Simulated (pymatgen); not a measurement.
# Simulated neutron powder pattern of La₂Fe₂Se₂O₃

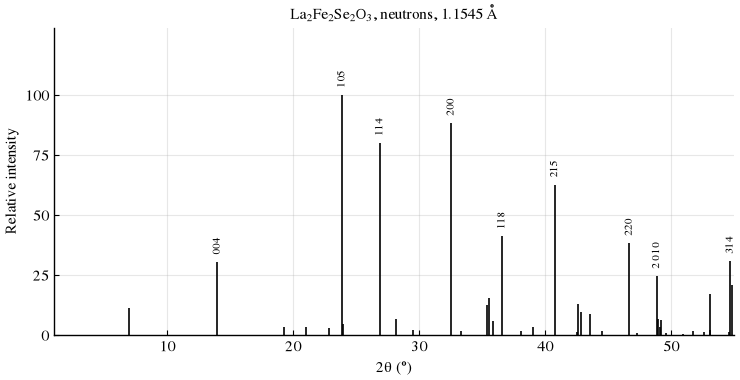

La₂Fe₂Se₂O₃ in the tetragonal space group I4/mmm; a = 4.122 Å and c = 18.979 Å (computed by DFT). This is a computed pattern, not a measured one: kinematic neutron intensities for neutrons of 1.1545 Å from 1° to 55°, with B factors of 1.2 to 2.2 Å², nuclear scattering alone. Lines under 0.5 % of the strongest are left out.

The highest line, (105), stands at 2θ = 23.86° (d = 2.792 Å). The next strongest, (200) at 32.53°, reaches 88 % of it. Towards low angles the pattern ends with (002) at 6.97°, from planes 9.489 Å apart. The lines (002), (004), (006) and (008) are orders of reflection by the same planes, stacked along the long c axis.

The nine strongest lines:

```
2θ (°)  d (Å)     hkl  planes  relative intensity
 13.98  4.745     004       2                  30
 23.86  2.792     105       8                 100
 26.88  2.483     114       8                  80
 32.53  2.061     200       4                  88
 36.57  1.840     118       8                  41
 40.75  1.658     215      16                  63
 46.67  1.457     220       4                  38
 48.85  1.396  2 0 10       8                  24
 54.68  1.257     314      16                  31
```

Run time: 1.3 s on 1 thread of Arm Neoverse V2, shared host (pymatgen, neutron powder pattern, La2Fe2Se2O3).
